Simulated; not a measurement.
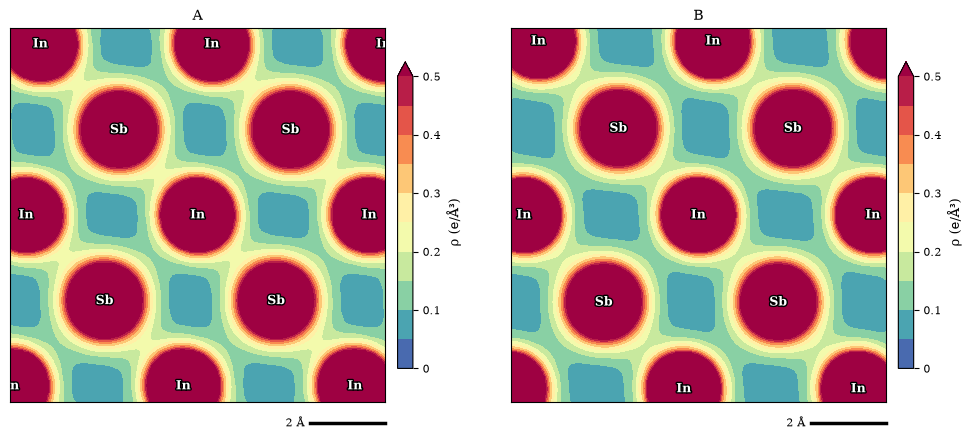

In3Sb. The valence charge density (pseudo) of two cells that differ in size, on the (010) plane of each (indices in the axes of the calculation cell), at one length scale and on one colour scale; one has 23.7 and the other 24.9 Å³ an atom.

Space group R-3m; a point of a scan over the structure, not its minimum; a structure from a database of computed crystals, not necessarily the ambient phase; PAW files of the earlier set (soft_1).

All numbers below come from DFT LDA, scalar-relativistic, plane waves, PAW.

In a PAW calculation such maps are meaningful between the atoms, not at the nuclei.

**Which is the denser cell? Describe the effect of the change.**

Panel A is the smaller cell, by 5 % in volume. From the larger cell to the smaller, In–Sb goes from 3.15 to 3.10 Å, and the density at its midpoint from 0.19 to 0.21 e/Å³; the pressure goes from 1.9 to 5 GPa.

Of two timed runs behind this (LDA single point; inputs of 4 atoms), the shorter took 3.5 s of wall time and the longer 3.7 s, on 2 threads of AMD EPYC 9R45 (Zen 5). The hosts were shared, and the program was a development build.
